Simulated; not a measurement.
# Single-point calculation, with input and output: MnGe (part 1 of 2)

System: MnGe (8 atoms in the cell).
Method: DFT PBE, scalar-relativistic, plane waves, PAW; levels and slopes on a dense k mesh at the converged density, spin-polarised.

The structure derives from a Materials Project entry. Figures and captions count atoms from 1; the log counts them from 0 in places.

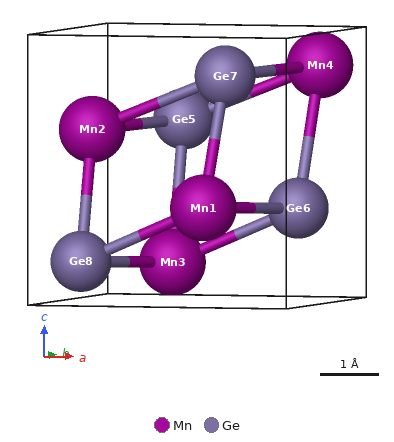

The input geometry (ball-and-stick view of the cell of the calculation, seen at an oblique angle; atoms are numbered from 1 in the order of the input). Near neighbours in the crystal (not all of them lie inside the picture): Mn has 7 Ge at 2.41 to 2.65 Å; Ge has 7 Mn at 2.41 to 2.65 Å.

Input file
```yaml
crystal:
  lattice:
    - [4.72500306, 0.0, 0.0]
    - [0.0, 4.72500306, 0.0]
    - [0.0, 0.0, 4.72500306]
  atoms:
    - { symbol: Mn, position: [0.63711182, 0.13711182, 0.36288818], spin: 4.0 }
    - { symbol: Mn, position: [0.13711182, 0.36288818, 0.63711182], spin: 4.0 }
    - { symbol: Mn, position: [0.36288818, 0.63711182, 0.13711182], spin: 4.0 }
    - { symbol: Mn, position: [0.86288818, 0.86288818, 0.86288818], spin: 4.0 }
    - { symbol: Ge, position: [0.34236337, 0.84236337, 0.65763663] }
    - { symbol: Ge, position: [0.84236337, 0.65763663, 0.34236337] }
    - { symbol: Ge, position: [0.65763663, 0.34236337, 0.84236337] }
    - { symbol: Ge, position: [0.15763663, 0.15763663, 0.15763663] }
basis:
  ecutwfc: 420
kpoints:
  mp_grid: { grid: [8, 8, 8] }
hamiltonian:
  xc: pbe
  pseudopotentials: { kind: paw }
scf:
  occupations: { method: gaussian, width: 0.05 }
output:
  forces: true
  eigenvalues: true
  eigenstates:
    nscf_kmesh: { grid: [24, 24, 24] }
    top_band: c6
    de_dk: true
    localisation: true
  stress: true
  populations: true
checkpoint:
  write: ck
  compress: false
  write_wavefunctions: false
  write_every: 100000
magnetization:
  spin_polarized: true
```

Command:
```bash
dft run input.yaml --threads 2 --pin off --max-ram 5120MiB --backend cpu --events-out ev --progress --plain --runs-dir out
```

The program's output
```
Engine: dft, aarch64-unknown-linux-gnu
Pseudopotentials: kind: paw
Pseudopotential: Mn, paw, valence charge 15, recommended cutoff 420 eV (normal), Mn.paw
Pseudopotential: Ge, paw, valence charge 14, recommended cutoff 420 eV (normal), Ge.paw
Functional definition: PBE
  parameter kappa = 0.804
  parameter beta = 0.06672455060314922
  exchange = pbe_x(kappa = kappa, mu = beta*pi^2/3)
  correlation = pbe_c(beta = beta)
Crystal: 8 atoms, lattice volume = 105.489 Å³
Basis set: ecut = 420 eV, 2103 PW (Γ), exchange–correlation on 64×64×64 points (8 copies of the dense FFT grid, shifted against one another)
Bands: 80, of which v1, the nominal top of the filled ones, is band 58 counted from 1 (57 counted from 0)
Symmetry: 12 space group operations
Space group: P213 (ITA 198), of the structure as read, at distance tolerance 4.7e-5 Å
Magnetic group: BNS 198.9 (UNI 1511), of the structure as read, at distance tolerance 4.7e-5 Å
k-points: 45 of 512 (time reversal used)
Non-local potential: Mn, projectors of the file, l = 0: 3, l = 1: 2, l = 2: 3, l = 3: 1
Non-local potential: Ge, projectors of the file, l = 0: 2, l = 1: 2, l = 2: 3, l = 3: 1
PAW form: soft (Blöchl's): semilocal exchange-correlation on the pseudo side does not see the compensation charge
PAW one-centre angular grid: Mn, 590 points (default); XC on 64 Gauss nodes
PAW one-centre angular grid: Ge, 590 points (default); XC on 64 Gauss nodes
Initial density: superposition of atomic densities (chi_scale 0.1, normalization cell)
Starting moments: Σ|m| = 16 μB on 4 of 8 sites
Initial wavefunctions: pseudopotential atomic-orbital guess
Functional: x = pbe(κ = 0.804, μ = 0.2195149727645171), c = pbe(β = 0.06672455060314922)
iter 1 solved again at ethr=3.05e-3 eV; its pass at ethr=3.10e-3 eV (dr2=3.54e0 eV) is discarded
SCF iter   1: F=—  HF=-32775.976894 eV  |F-HF|=—  |Δ(HF+E_count)|=         —  Δρ=1.41e-1 (↑1.41e-1 ↓8.86e-2)  dr2=3.56e0  dr2_m=1.23e1  M=7.984 μB ∫|m|=9.297 μB  β_m=0.30  ethr=3.05e-3  ⟨swp⟩=1.4  Hψ=31325  notcnv=0
Mixer restart at iter 1: flushing history
preconditioner: auto → Kerker (q_TF=auto, 2.772 Å⁻¹)  [metal: Δε(μ)=0.017 eV  Ē_g=18.149 eV  σ=0.050 eV  W_gap=0.19  n_scr=32 (ndim 8)  ℏωp=33.1 eV  f_vac=0.000  D(μ)=3.74/eV (n_scr^D=26)]
spin=Collinear: Kerker preconditioning applied to the charge; magnetization (m = ρ↑ − ρ↓) channel mixes plain (no charge-response kernel on spin).
SCF iter   2: F=—  HF=-32773.528731 eV  |F-HF|=—  |Δ(HF+E_count)|=    2.45e0  Δρ=7.34e-2 (↑7.34e-2 ↓7.25e-2)  dr2=8.25e-1  dr2_m=4.96e0  M=8.151 μB ∫|m|=9.640 μB  β_m=0.51  ethr=3.05e-3  ⟨swp⟩=2.3  Hψ=10011  notcnv=0
SCF iter   3: F=—  HF=-32775.860088 eV  |F-HF|=—  |Δ(HF+E_count)|=    2.33e0  Δρ=2.71e-2 (↑2.24e-2 ↓2.71e-2)  dr2=5.66e-1  dr2_m=5.32e-1  M=8.044 μB ∫|m|=9.546 μB  β_m=0.64  ethr=7.11e-4  ⟨swp⟩=3.3  Hψ=14046  notcnv=0  defer=1010
SCF iter   4: F=—  HF=-32776.232579 eV  |F-HF|=—  |Δ(HF+E_count)|=   3.72e-1  Δρ=7.46e-3 (↑7.46e-3 ↓7.04e-3)  dr2=4.21e-1  dr2_m=5.36e-4  M=7.971 μB ∫|m|=9.463 μB  β_m=0.78  ethr=4.88e-4  ⟨swp⟩=2.0  Hψ=9861  notcnv=0  defer=1010
SCF iter   5: F=—  HF=-32776.086754 eV  |F-HF|=—  |Δ(HF+E_count)|=   1.46e-1  Δρ=7.73e-3 (↑7.73e-3 ↓5.12e-3)  dr2=1.28e-1  dr2_m=1.79e-3  M=7.814 μB ∫|m|=9.237 μB  β_m=0.88  ethr=3.63e-4  ⟨swp⟩=2.0  Hψ=10380  notcnv=0  defer=1037
SCF iter   6: F=—  HF=-32776.133316 eV  |F-HF|=—  |Δ(HF+E_count)|=         —  Δρ=4.18e-3 (↑4.18e-3 ↓3.14e-3)  dr2=4.22e-2  dr2_m=2.81e-4  M=7.869 μB ∫|m|=9.304 μB  β_m=0.88  ethr=1.10e-4  ⟨swp⟩=2.1  Hψ=12144  notcnv=0  defer=1038
Mixer restart at iter 6: flushing history
SCF iter   7: F=—  HF=-32776.145588 eV  |F-HF|=—  |Δ(HF+E_count)|=   1.23e-2  Δρ=4.97e-3 (↑4.97e-3 ↓1.04e-3)  dr2=1.44e-2  dr2_m=5.95e-3  M=7.955 μB ∫|m|=9.422 μB  β_m=0.69  ethr=3.64e-5  ⟨swp⟩=2.1  Hψ=13023  notcnv=0  defer=1038
SCF iter   8: F=—  HF=-32776.136023 eV  |F-HF|=—  |Δ(HF+E_count)|=   9.56e-3  Δρ=1.12e-3 (↑1.12e-3 ↓7.13e-4)  dr2=4.45e-4  dr2_m=6.46e-4  M=7.932 μB ∫|m|=9.390 μB  β_m=0.84  ethr=1.25e-5  ⟨swp⟩=2.2  Hψ=13288  notcnv=0  defer=1035
SCF iter   9: F=—  HF=-32776.135775 eV  |F-HF|=—  |Δ(HF+E_count)|=   2.48e-4  Δρ=9.65e-4 (↑9.65e-4 ↓2.79e-4)  dr2=9.42e-4  dr2_m=1.34e-4  M=7.940 μB ∫|m|=9.402 μB  β_m=0.71  ethr=3.84e-7  ⟨swp⟩=2.0  Hψ=12344  notcnv=0  defer=1035
SCF iter  10: F=—  HF=-32776.135504 eV  |F-HF|=—  |Δ(HF+E_count)|=   2.71e-4  Δρ=3.33e-4 (↑3.33e-4 ↓1.41e-4)  dr2=1.45e-4  dr2_m=9.94e-6  M=7.936 μB ∫|m|=9.398 μB  β_m=0.82  ethr=3.84e-7  ⟨swp⟩=2.0  Hψ=11510  notcnv=0  defer=1035
SCF iter  11: F=—  HF=-32776.135517 eV  |F-HF|=—  |Δ(HF+E_count)|=   1.27e-5  Δρ=2.34e-5 (↑2.28e-5 ↓2.34e-5)  dr2=5.19e-7  dr2_m=4.06e-7  M=7.933 μB ∫|m|=9.394 μB  β_m=0.91  ethr=1.25e-7  ⟨swp⟩=2.3  Hψ=11604  notcnv=0  defer=1035
SCF iter  12: F=—  HF=-32776.135508 eV  |F-HF|=—  |Δ(HF+E_count)|=   9.12e-6  Δρ=1.45e-5 (↑4.85e-6 ↓1.45e-5)  dr2=4.24e-7  dr2_m=3.24e-8  M=7.934 μB ∫|m|=9.395 μB  β_m=0.80  ethr=4.48e-10  ⟨swp⟩=2.2  Hψ=12132  notcnv=0  defer=1035
SCF iter  13: F=—  HF=-32776.135508 eV  |F-HF|=—  |Δ(HF+E_count)|=   5.83e-9  Δρ=4.42e-6 (↑1.72e-6 ↓4.42e-6)  dr2=4.34e-8  dr2_m=2.82e-9  M=7.934 μB ∫|m|=9.395 μB  β_m=0.90  ethr=3.65e-10  ⟨swp⟩=2.0  Hψ=8075  notcnv=0  defer=1035
SCF iter  14: F=—  HF=-32776.135508 eV  |F-HF|=—  |Δ(HF+E_count)|=   3.77e-9  Δρ=7.82e-7 (↑6.04e-7 ↓7.82e-7)  dr2=2.14e-9  dr2_m=1.46e-11  M=7.934 μB ∫|m|=9.395 μB  β_m=0.95  ethr=3.74e-11  ⟨swp⟩=2.0  Hψ=8342  notcnv=0  defer=1035
SCF iter  15: F=—  HF=-32776.135508 eV  |F-HF|=—  |Δ(HF+E_count)|=  4.22e-10  Δρ=1.75e-7 (↑1.75e-7 ↓1.27e-7)  dr2=9.15e-11  dr2_m=8.38e-13  M=7.934 μB ∫|m|=9.395 μB  β_m=0.98  ethr=1.85e-12  ⟨swp⟩=2.0  Hψ=8711  notcnv=0  defer=1035
SCF iter  16: F=—  HF=-32776.135508 eV  |F-HF|=—  |Δ(HF+E_count)|=  1.46e-11  Δρ=8.32e-8 (↑8.32e-8 ↓5.59e-8)  dr2=2.03e-11  dr2_m=2.07e-13  M=7.934 μB ∫|m|=9.395 μB  β_m=0.99  ethr=1.00e-12  ⟨swp⟩=1.0  Hψ=7200  notcnv=0  defer=1035
SCF iter  17: F=—  HF=-32776.135508 eV  |F-HF|=—  |Δ(HF+E_count)|=    0.00e0  Δρ=7.65e-9 (↑7.65e-9 ↓5.21e-9)  dr2=1.52e-13  dr2_m=2.81e-15  M=7.934 μB ∫|m|=9.395 μB  β_m=0.91  ethr=1.00e-12  ⟨swp⟩=1.0  Hψ=7200  notcnv=0  defer=1035
SCF iter  18: F=-32776.135508 eV  HF=-32776.135508 eV  |F-HF|=0.00e0  |Δ(HF+E_count)|=    0.00e0  Δρ=3.43e-9 (↑3.31e-9 ↓3.43e-9)  dr2=5.50e-14  dr2_m=4.06e-17  M=7.934 μB ∫|m|=9.395 μB  ethr=1.00e-12  ⟨swp⟩=7.9  Hψ=30394  notcnv=0
SCF 1 converged in 18 iterations: F = -32776.135508 eV  dr2 = 5.50e-14
  greatest PAW one-centre occupation: 1.001 electrons in one spin orbital (limit 2), on the Mn atom at site 1 (counted from 0), in its partial waves of l = 1
Initial density: read from a saved state, or passed on in memory by an earlier SCF of this step, an earlier step, the calling program or the single point that the run made first
Starting moments: Σ|m| = 16 μB on 4 of 8 sites; this step starts from the density that it was given
Initial wavefunctions: those read from a saved state, or passed on in memory by an earlier step or the calling program
iter 1 solved again at ethr=1.00e-12 eV; its pass at ethr=8.62e-7 eV (dr2=5.49e-14 eV) is discarded
```

Cost: the run behind this (8 atoms in its input) needed 23 min on 2 threads of Arm Neoverse N1, with a peak memory of 3.8 GiB. The host was shared, so the time is rough. The program was a development build.
